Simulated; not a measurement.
# Geometry relaxation, with input and output: AlNi2

The run: geometry relaxation of AlNi2 (P-3m1, 6 atoms in the cell). Method and program: DFT r2SCAN, scalar-relativistic, plane waves, PAW, no spin polarisation.

The structure derives from a Materials Project entry. It belongs to a series of runs on one base structure; here: the database's cell, atoms relaxed. Figures and captions count atoms from 1; the log counts them from 0 in places.

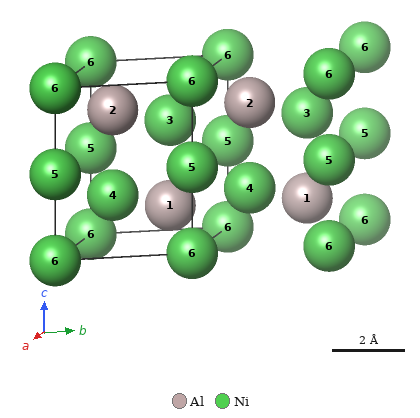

The starting structure (spheres-only view of the cell of the calculation, repeated 1 × 2 × 1, seen slightly off an axis; atoms are numbered from 1 in the order of the input).

The input
```yaml
crystal:
  lattice:
    - [3.9740030242, 0.0, 0.0]
    - [-1.9870015121, 3.4415875737, 0.0]
    - [0.0, 0.0, 4.90425882]
  atoms:
    - { symbol: Al, position: [0.33333333, 0.66666667, 0.18987406] }
    - { symbol: Al, position: [0.66666667, 0.33333333, 0.81012594] }
    - { symbol: Ni, position: [0.33333333, 0.66666667, 0.68511004] }
    - { symbol: Ni, position: [0.66666667, 0.33333333, 0.31488996] }
    - { symbol: Ni, position: [0.0, 0.0, 0.5] }
    - { symbol: Ni, position: [0.0, 0.0, 0.0] }
basis:
  ecutwfc: 500
kpoints:
  mp_grid: { grid: [12, 12, 8] }
hamiltonian:
  xc: r2scan
scf:
  occupations: { method: gaussian, width: 0.1 }
output:
  forces: true
  stress: true
  eigenvalues: true
  write_density: true
  write_potential: true
  elf: true
  volumetric_format: npy
relax:
  adjacent_minimum: "off"
  f_tol: 0.01
  max_steps: 40
```

Hardware: 1 thread of Intel Xeon @ 2.50GHz (Skylake/Cascade Lake), 189 GiB of memory available, shared host.

Run as:
```bash
dft run input.yaml --threads 1 --pin off --max-ram 2560MiB --backend cpu --events-out ev --progress --plain --runs-dir out
```

What the program printed
```
Warning: output.stress: scf.convergence.dr2_threshold = 1e-7 eV (the SCF's general default) is looser than the 6e-10 eV advised for a printed stress (1e-10 eV for each atom of the cell: 6). What an SCF threshold leaves in a stress goes as its square root, and in the free energy as the threshold itself, and one threshold admits the most on a small cell: of the crystals measured, under no hybrid functional and no lock of the moments, on runs that ended without the residual-converged pass, on stresses that held no estimate of that error, the worst erred by over 100 MPa in a component at 1e-7 eV an atom and by under 5 at 1e-10. Every solve of this run answers to scf.convergence.dr2_threshold, and the tensor of one is reported: a single SCF on the reported geometry and on this run's grids (its basis.xc_grid and basis.ecutrho_ratio typed), with scf.convergence.dr2_threshold at 6e-10 eV or tighter, prints it and tightens no other solve. Else set scf.convergence.dr2_threshold to 6e-10 eV or tighter. The threshold is an SCF's pass mark: one that does not reach it within its budget of iterations ends unconverged, or closes short of it on a stop that the run arms, and scf.convergence.dr2_threshold's page says what that costs each kind of run
Engine: dft, x86_64-unknown-linux-gnu
Pseudopotentials: kind: paw
Pseudopotential: Al, paw, valence charge 3, recommended cutoff 500 eV (meta_gga), Al.paw
Pseudopotential: Ni, paw, valence charge 18, recommended cutoff 500 eV (meta_gga), Ni.paw
Functional definition: r2SCAN
  parameter k0 = 0.174
  parameter k1 = 0.065
  parameter a1 = 4.9479
  exchange = r2scan_x(k0 = k0, k1 = k1, a1 = a1)
  correlation = r2scan_c
Crystal: 6 atoms, lattice volume = 67.075 Å³
Basis set: ecut = 500 eV, 1727 PW (Γ), exchange–correlation on 120×120×144 points (64 copies of the dense FFT grid, shifted against one another)
Bands: 47, of which v1, the nominal top of the filled ones, is band 39 counted from 1 (38 counted from 0)
Symmetry: 12 space group operations
Space group: P-3m1 (ITA 164), of the structure as read, at distance tolerance 4.1e-5 Å
k-points: 131 of 1152
Non-local potential: Al, projectors of the file, l = 0: 2, l = 1: 2, l = 2: 1
Non-local potential: Ni, projectors of the file, l = 0: 3, l = 1: 2, l = 2: 3, l = 3: 1
PAW form: soft (Blöchl's): semilocal exchange-correlation on the pseudo side does not see the compensation charge
PAW frozen core: Al, regenerated for the run's functional (the file was generated under x = pbe(κ = 0.804, μ = 0.2195149727645171), c = pbe(β = 0.06672455060314922))
PAW frozen core: Ni, regenerated for the run's functional (the file was generated under x = pbe(κ = 0.804, μ = 0.2195149727645171), c = pbe(β = 0.06672455060314922))
PAW one-centre angular grid: Al, 302 points (default); XC on 160 Gauss nodes
PAW one-centre angular grid: Ni, 590 points (default); XC on 160 Gauss nodes
Initial density: superposition of atomic densities (neutral atoms: chi_scale 0, normalization atom), corrected by the library's trained network
Initial wavefunctions: pseudopotential atomic-orbital guess
Functional: x = r2scan, c = r2scan; τ floored in thin density (d = 2e-4 eV/Å³)
SCF iter   1: F=—  HF=-24464.687383 eV  |F-HF|=—  |Δ(HF+E_count)|=         —  Δρ=2.73e-2  dr2=3.93e-1  dr2_τ=1.94e-1  ethr=1.77e-3  ⟨swp⟩=6.0  Hψ=24044  notcnv=0  defer=31
preconditioner: auto → Kerker (q_TF=auto, 2.798 Å⁻¹)  [metal: Δε(μ)=0.006 eV  Ē_g=7.382 eV  σ=0.100 eV  W_gap=0.03  n_scr=22 (ndim 8)  ℏωp=30.8 eV  f_vac=0.000  D(μ)=2.62/eV (n_scr^D=22)]
SCF iter   2: F=—  HF=-24464.948276 eV  |F-HF|=—  |Δ(HF+E_count)|=   2.61e-1  Δρ=3.59e-2  dr2=6.40e-1  dr2_τ=4.74e-3  ethr=5.04e-4  ⟨swp⟩=3.0  Hψ=12878  notcnv=0  defer=307
SCF iter   3: F=—  HF=-24464.922943 eV  |F-HF|=—  |Δ(HF+E_count)|=   2.53e-2  Δρ=2.40e-2  dr2=3.15e-1  dr2_τ=1.47e-3  ethr=5.04e-4  ⟨swp⟩=3.0  Hψ=9121  notcnv=0  defer=307
SCF iter   4: F=—  HF=-24464.905992 eV  |F-HF|=—  |Δ(HF+E_count)|=   1.70e-2  Δρ=1.06e-2  dr2=6.59e-2  dr2_τ=3.14e-4  ethr=4.04e-4  ⟨swp⟩=2.0  Hψ=7879  notcnv=0  defer=307
SCF iter   5: F=—  HF=-24464.899489 eV  |F-HF|=—  |Δ(HF+E_count)|=   6.50e-3  Δρ=3.80e-3  dr2=7.55e-3  dr2_τ=4.90e-5  ethr=8.44e-5  ⟨swp⟩=1.9  Hψ=6495  notcnv=0  defer=307
SCF iter   6: F=—  HF=-24464.898977 eV  |F-HF|=—  |Δ(HF+E_count)|=   5.12e-4  Δρ=2.20e-3  dr2=1.77e-3  dr2_τ=1.67e-5  ethr=9.68e-6  ⟨swp⟩=1.7  Hψ=6757  notcnv=0  defer=307
SCF iter   7: F=—  HF=-24464.899863 eV  |F-HF|=—  |Δ(HF+E_count)|=   8.86e-4  Δρ=3.51e-3  dr2=6.32e-3  dr2_τ=2.22e-5  ethr=2.26e-6  ⟨swp⟩=2.0  Hψ=10934  notcnv=0  defer=307  recentre
SCF iter   8: F=—  HF=-24464.899364 eV  |F-HF|=—  |Δ(HF+E_count)|=   4.99e-4  Δρ=6.07e-4  dr2=1.64e-4  dr2_τ=2.12e-6  ethr=2.26e-6  ⟨swp⟩=2.0  Hψ=8487  notcnv=0  defer=307
SCF iter   9: F=—  HF=-24464.899391 eV  |F-HF|=—  |Δ(HF+E_count)|=   2.64e-5  Δρ=1.85e-4  dr2=1.84e-5  dr2_τ=2.14e-7  ethr=2.11e-7  ⟨swp⟩=2.0  Hψ=9225  notcnv=0  defer=307
SCF iter  10: F=-24464.899389 eV  HF=-24464.899390 eV  |F-HF|=1.15e-6  |Δ(HF+E_count)|=   4.38e-7  Δρ=5.15e-5  dr2=1.54e-6  dr2_τ=8.07e-9  ethr=3.21e-9  ⟨swp⟩=15.1  Hψ=62680  notcnv=0
SCF 1 converged in 10 iterations: F = -24464.899389 eV  dr2 = 1.54e-6
  greatest PAW one-centre occupation: 1.001 electrons in one spin orbital (limit 2), on the Ni atom at site 3 (counted from 0), in its partial waves of l = 1
relax step   1: F+E_penalty+E_count = -24464.89938920 eV  Δ(F+E_penalty+E_count) = +0.000e0 eV  max|allowed force component| = 9.807e-3 eV/Å  Δτ_max = 0.0000 Å  (10 SCF iters, dr2 threshold 2.50e-6 eV, accepted)
Initial density: handed on by an earlier stage of this run
Initial wavefunctions: those handed on with the density
iter 1 solved again at ethr=1.97e-9 eV; its pass at ethr=3.10e-3 eV (dr2=1.54e-6 eV) is discarded
SCF iter   1: F=—  HF=-24464.899390 eV  |F-HF|=—  |Δ(HF+E_count)|=         —  Δρ=5.15e-5  dr2=1.54e-6  dr2_τ=8.07e-9  ethr=1.97e-9  ⟨swp⟩=1.0  Hψ=15485  notcnv=0
preconditioner: auto → Kerker (q_TF=auto, 2.798 Å⁻¹)  [metal: Δε(μ)=0.010 eV  Ē_g=7.296 eV  σ=0.100 eV  W_gap=0.06  n_scr=22 (ndim 8)  ℏωp=30.8 eV  f_vac=0.000  D(μ)=2.75/eV (n_scr^D=22)]
SCF iter   2: F=—  HF=-24464.899391 eV  |F-HF|=—  |Δ(HF+E_count)|=   4.56e-7  Δρ=1.14e-4  dr2=6.52e-6  dr2_τ=2.70e-8  ethr=1.97e-9  ⟨swp⟩=2.0  Hψ=8374  notcnv=0  recentre
SCF iter   3: F=—  HF=-24464.899390 eV  |F-HF|=—  |Δ(HF+E_count)|=   4.07e-7  Δρ=2.49e-5  dr2=4.09e-7  dr2_τ=2.95e-9  ethr=1.97e-9  ⟨swp⟩=2.0  Hψ=8169  notcnv=0
SCF iter   4: F=—  HF=-24464.899390 eV  |F-HF|=—  |Δ(HF+E_count)|=   5.32e-8  Δρ=3.60e-5  dr2=6.43e-7  dr2_τ=3.17e-9  ethr=5.24e-10  ⟨swp⟩=2.1  Hψ=7056  notcnv=0
SCF iter   5: F=-24464.899390 eV  HF=-24464.899390 eV  |F-HF|=1.58e-8  |Δ(HF+E_count)|=   4.74e-8  Δρ=6.75e-6  dr2=2.51e-8  dr2_τ=2.04e-10  ethr=1.28e-10  ⟨swp⟩=8.9  Hψ=47813  notcnv=0
SCF 2 converged in 5 iterations: F = -24464.899390 eV  dr2 = 2.51e-8
relax step   2: F+E_penalty+E_count = -24464.89939039 eV  Δ(F+E_penalty+E_count) = -1.187e-6 eV  max|allowed force component| = 9.663e-3 eV/Å  Δτ_max = 0.0000 Å  (5 SCF iters, accepted)
iter 1 solved again at ethr=3.22e-11 eV; its pass at ethr=3.10e-3 eV (dr2=2.51e-8 eV) is discarded
SCF iter   1: F=—  HF=-24464.899390 eV  |F-HF|=—  |Δ(HF+E_count)|=         —  Δρ=6.75e-6  dr2=2.51e-8  dr2_τ=2.04e-10  ethr=3.22e-11  ⟨swp⟩=1.0  Hψ=18456  notcnv=0
SCF iter   2: F=-24464.899390 eV  HF=-24464.899390 eV  |F-HF|=6.62e-8  |Δ(HF+E_count)|=   4.06e-9  Δρ=1.18e-5  dr2=6.90e-8  dr2_τ=3.29e-10  ethr=3.22e-11  ⟨swp⟩=8.1  Hψ=42597  notcnv=0
SCF 3 converged in 2 iterations: F = -24464.899390 eV  dr2 = 6.90e-8
```

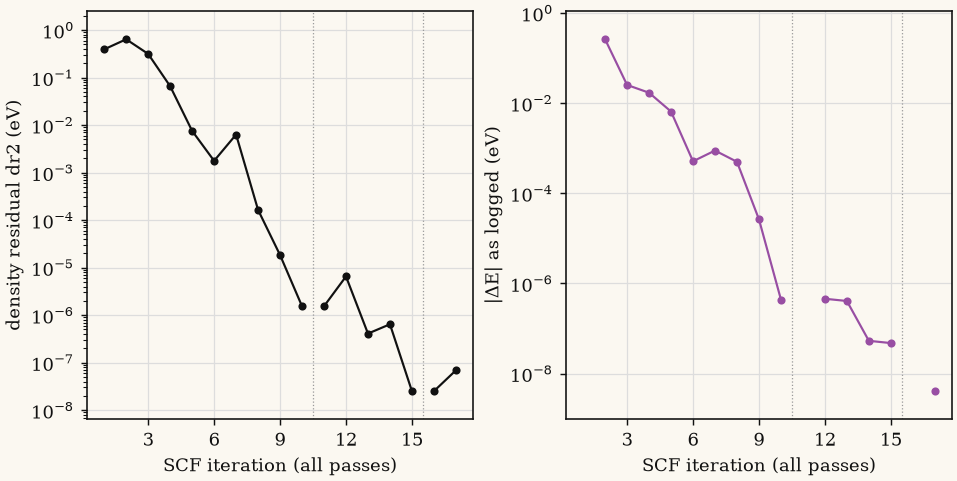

Convergence of the self-consistent field: density residual dr2 and size of the energy change against the SCF iteration. Dotted lines part the SCF passes that the log prints in full.

```
SCF converged after 2 iterations
Free energy (F): -24464.899390 eV
Harris-Foulkes:  -24464.899390 eV  (|F-HF|=6.62e-8)
Internal energy: -24464.885649 eV  (E = F + TS)
E sigma→0 (E₀):  -24464.892519 eV
Entropy (-TS):   -0.013742 eV (-2.290 meV/atom)
Fermi energy:    15.597416 eV
--- Per-component energies (eV) ---
  E_band       = -1341.546986
  E_kinetic    = 1191.882742
  E_local      = -16612.042376  (includes V_loc(G=0)·N_el)
  E_nonlocal   = 2589.650672
  E_hartree    = 7129.616540
  E_xc         = -392.918822
  E_vxc        = -537.827155  (∫ρ·V_xc dr)
  E_paw        = -7534.654313  (= ΣΔE_a)
  E_vpaw       = -2270.931232  (= ΣTr[D̂ρ^β])
  E_aug_tail   = 0.000928  (compensation charges beyond the density's cutoff)
  E_vtau       = 38.490808  (kinetic-family band-sum trace: ∫τ·v_τ [+ j·A + Jᵃ·Aᵃ] dr)
  E_ewald      = -10835.100529
  E_core_change = -1.320490  (= ΣΔE_core)
  E_smearing   = -0.013742  (= −TS)
  E_closure    = -0.000000  (closes the sum)
  Σ components = -24464.899390   (vs F -24464.899390, Δ=0.00e0)
--- Forces (eV/Å), atoms counted from 1 ---
  atom   1  Al    -0.00000000    -0.00000000    -0.00490202
  atom   2  Al     0.00000000     0.00000000     0.00490202
  atom   3  Ni     0.00000000     0.00000000     0.00961827
  atom   4  Ni     0.00000000    -0.00000000    -0.00961827
  atom   5  Ni     0.00000000     0.00000000     0.00000000
  atom   6  Ni     0.00000000     0.00000000     0.00000000
  max |Σ_I F_I| component: 3.70e-17 eV/Å
--- Stress (GPa, compression-positive) ---
        0.674303       0.000000      -0.000000
        0.000000       0.674303       0.000000
       -0.000000       0.000000       0.614230
  P = ⅓ Tr σ = 0.6543 GPa (6.543 kbar)
--- Band table (eV; the first three rows and the last of 131) ---
  k-point 0: bands = ["-91.2511", "-91.1615", "-91.1592", "-90.8772", "-50.1990", "-50.1990", "-50.1649", "-50.1330", "-50.1210", "-50.0854", "-50.0854", "-50.0849", "-50.0849", "-49.8040", "-49.7898", "-49.7898", "4.4102", "10.0578", "10.1740", "11.5536", "11.5536", "12.1009", "12.1009", "12.3554", "12.5554", "12.5554", "12.8160", "12.8160", "13.9270", "13.9270", "14.0985", "14.1734", "14.1734", "14.1829", "14.8671", "14.8671", "15.0645", "15.0645", "16.3210", "18.8143", "18.8143", "19.5699", "19.5699", "20.9400", "22.7446", "22.8104", "22.8104"]
  k-point 1: bands = ["-91.2511", "-91.1615", "-91.1591", "-90.8772", "-50.1989", "-50.1989", "-50.1632", "-50.1326", "-50.1212", "-50.0858", "-50.0858", "-50.0845", "-50.0845", "-49.8060", "-49.7898", "-49.7898", "4.5133", "9.0985", "10.9071", "11.5619", "11.5619", "12.0395", "12.0395", "12.4397", "12.6049", "12.6049", "12.8229", "12.8229", "13.9100", "13.9100", "14.0234", "14.2195", "14.2195", "14.3179", "14.8612", "14.8612", "15.0420", "15.0420", "16.5597", "18.9064", "18.9064", "19.6114", "19.6114", "20.9421", "22.4776", "22.4776", "22.5022"]
  k-point 2: bands = ["-91.2511", "-91.1615", "-91.1591", "-90.8773", "-50.1988", "-50.1988", "-50.1592", "-50.1312", "-50.1217", "-50.0864", "-50.0864", "-50.0840", "-50.0840", "-49.8112", "-49.7898", "-49.7898", "4.8172", "8.0351", "11.3797", "11.5805", "11.5805", "11.9361", "11.9361", "12.6475", "12.6475", "12.6709", "12.8680", "12.8680", "13.9016", "13.9016", "13.9688", "14.3102", "14.3102", "14.3510", "14.8472", "14.8472", "14.9810", "14.9810", "17.3962", "19.1648", "19.1648", "19.7330", "19.7330", "20.9541", "21.8318", "21.8318", "22.1715"]
  k-point 130: bands = ["-91.2509", "-91.1600", "-91.1600", "-90.8780", "-50.2006", "-50.2006", "-50.1521", "-50.1297", "-50.1297", "-50.0861", "-50.0861", "-50.0830", "-50.0816", "-49.8135", "-49.7902", "-49.7902", "9.1446", "9.1446", "10.0017", "10.0017", "10.1082", "10.9318", "12.6232", "12.6232", "12.7627", "13.0003", "13.0003", "13.1207", "13.3263", "13.3263", "13.7424", "13.9380", "13.9597", "13.9597", "14.6826", "14.6826", "14.8637", "15.0716", "15.0716", "15.3110", "15.6804", "15.6804", "23.9880", "24.2041", "24.2041", "24.3335", "24.3335"]
--- Relaxed structure (2 steps of the walk, 2 accepted, 0 SCFs on fresh bases) ---
  F+E_penalty+E_count = -24464.89939039 eV   max|allowed force component| = 9.663e-3 eV/Å
  atoms:
    - { symbol: Al, position: [0.3333333333333333, 0.6666666666666666, 0.18987406] }
    - { symbol: Al, position: [0.6666666666666666, 0.3333333333333333, 0.81012594] }
    - { symbol: Ni, position: [0.3333333333333333, 0.6666666666666666, 0.6851100399999999] }
    - { symbol: Ni, position: [0.6666666666666666, 0.3333333333333333, 0.31488995999999997] }
    - { symbol: Ni, position: [0.0, 0.0, 0.49999999999999994] }
    - { symbol: Ni, position: [0.0, 0.0, 0.0] }
```

Trajectory as extended XYZ (Å, eV, eV/Å), 2 frames, from step=1 to step=2
```
6
Lattice="3.9740 0.0000 0.0000 -1.9870 3.4416 0.0000 0.0000 0.0000 4.9043" Properties=species:S:1:pos:R:3:forces:R:3 step=1 energy=-24464.89939
Al    0.0000    2.2944    0.9312    0.0000   0.0000  -0.0052
Al    1.9870    1.1472    3.9731    0.0000   0.0000   0.0052
Ni    0.0000    2.2944    3.3600    0.0000   0.0000   0.0098
Ni    1.9870    1.1472    1.5443    0.0000   0.0000  -0.0098
Ni    0.0000    0.0000    2.4521    0.0000   0.0000   0.0000
Ni    0.0000    0.0000    0.0000    0.0000   0.0000   0.0000
6
Lattice="3.9740 0.0000 0.0000 -1.9870 3.4416 0.0000 0.0000 0.0000 4.9043" Properties=species:S:1:pos:R:3:forces:R:3 step=2 energy=-24464.89939
Al    0.0000    2.2944    0.9312    0.0000   0.0000  -0.0049
Al    1.9870    1.1472    3.9731    0.0000   0.0000   0.0049
Ni    0.0000    2.2944    3.3600    0.0000   0.0000   0.0097
Ni    1.9870    1.1472    1.5443    0.0000   0.0000  -0.0097
Ni    0.0000    0.0000    2.4521    0.0000   0.0000   0.0000
Ni    0.0000    0.0000    0.0000    0.0000   0.0000   0.0000
```

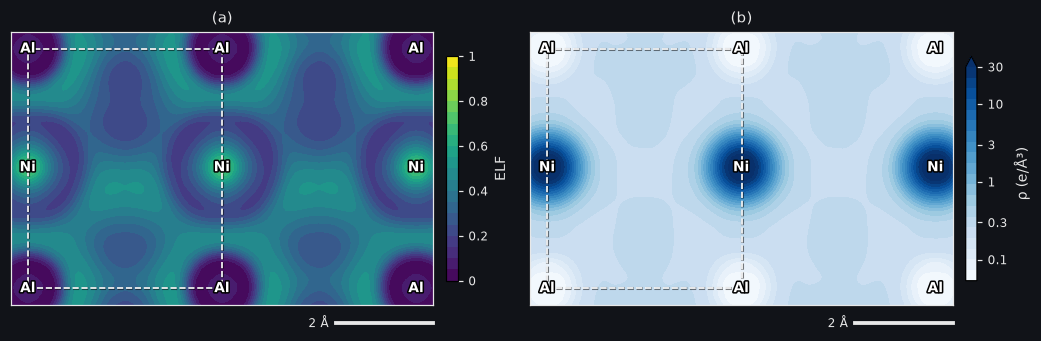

(a) electron localisation function; (b) valence electron density on the (010) plane of the conventional cell. The section cuts through Al and Ni sites. Al–Ni (2.43 Å): the density is about 0.31 e/Å³ at the midpoint; the ELF is about 0.35 at the midpoint, which marks nearly free electrons, as in a simple metal. Away from the nuclei the density in this plane falls to 0.22 e/Å³ at its lowest. The strong features right at Ni lie inside the PAW spheres (semicore, d or f shells) and say nothing about bonding. Core electrons are frozen (PAW), so the fields are smoothed inside the atomic spheres.

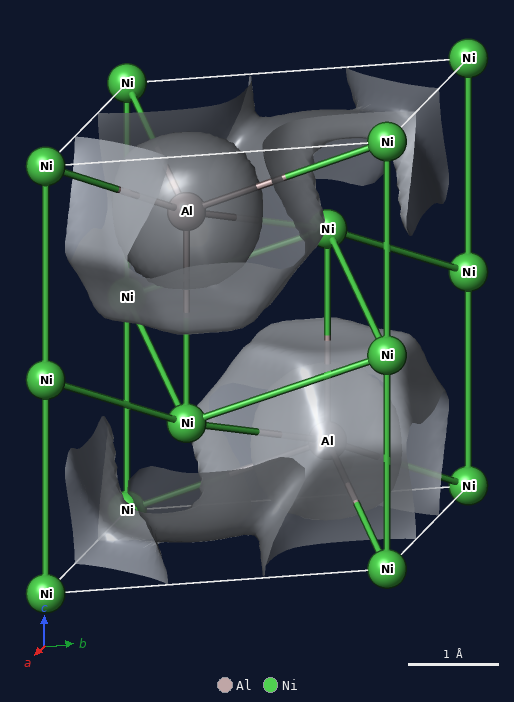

Isosurface of the ELF at 0.4 (grey), seen slightly off an axis. Core shells and regions of very low density are left out. Sticks mark near contacts. The outline is the cell set on symmetry axes. Along the contacts the grid gives the following. Al–Ni (2.37 Å): the ELF is about 0.40 at the midpoint (metallic bonding. Ni–Ni (2.45 Å): the ELF is about 0.25 at the midpoint (no shared electron pair).

Summary

| quantity | value |
| --- | --- |
| outcome | converged |
| space group (tolerance 0.01 Å) | P-3m1 (164) |
| electrons treated | 78 |
| free energy | −24464.8994 eV |
| Fermi energy | 15.597 eV |
| gap on the k-point mesh | none (metallic) |
| pressure | 0.65 GPa |
| final volume | 67.07 Å³ |
| largest force (length of the vector) at the end | 0.010 eV/Å |
| final cell | a = 3.974 Å, b = 3.974 Å, c = 4.904 Å, α = 90.00°, β = 90.00°, γ = 120.00° |
| wall time | 4.5 min |
| peak memory | 0.95 GiB |

Remarks

The program warns: the SCF threshold is looser than advised for the printed stress. The run has no spin polarisation, so a magnetic state may lie lower.
